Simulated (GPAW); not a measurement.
# Optical response of BeS

BeS (space group F4̄3m, No. 216); a = 4.850 Å. The run used LDA in GPAW, in the random-phase approximation with local fields, on a mesh of 14 × 14 × 14 k-points, with Lorentzian lines of 0.20 eV full width, widened afterwards by a Gaussian of 0.48 eV to dampen the ripples of the k-mesh.

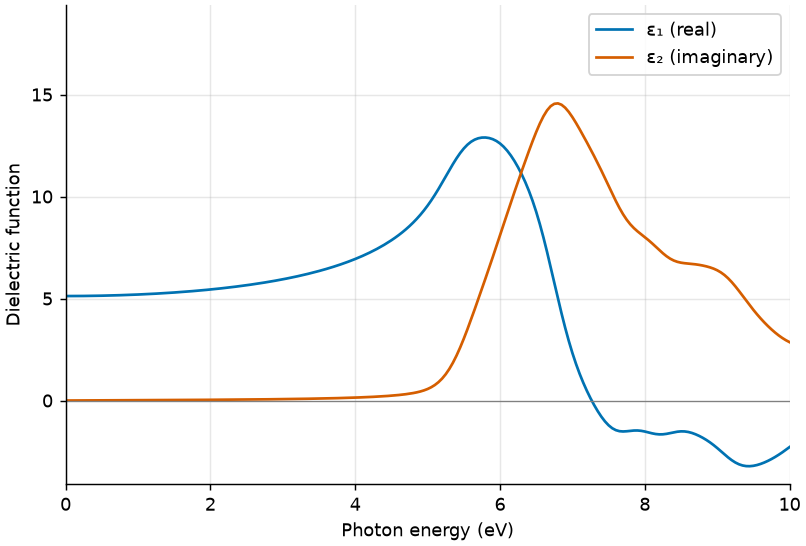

The curve of ε₁ starts from ε∞ = 5.12, which gives a refractive index of 2.26 for light well below the gap. ε₂ is largest at 6.8 eV, where it reaches 14.6. ε₁ turns negative at 7.3 eV. The smallest vertical gap on the mesh is 5.49 eV.

Weak waves in the curves can still stem from the k-mesh. The attraction between electron and hole is left out; it would move strength to lower energies. The smallest gap of all, 2.90 eV on the mesh, is indirect; the weak absorption that sets in there needs phonons and is missing here. LDA as a rule gives too small gaps, so direct absorption probably starts at a higher energy in the real crystal.

Unless a measurement is named, the values are calculated.

Wall times in the study that this comes from, which may hold more runs than are used here (GPAW, LDA, BeS, 2 atoms, cutoff 400 eV), all on 1 thread of Arm Neoverse V1, shared host:

| run | k-mesh | local-field cutoff | wall time |
| --- | --- | --- | --- |
| SCF | 8×8×8 | – | 3 s |
| states at fixed density | 14×14×14 | – | 19 s |
| dielectric function | 14×14×14 | 50 eV | 3.6 s |

Each time is that of one step. Some steps read the files of earlier runs, which need not all be listed here.
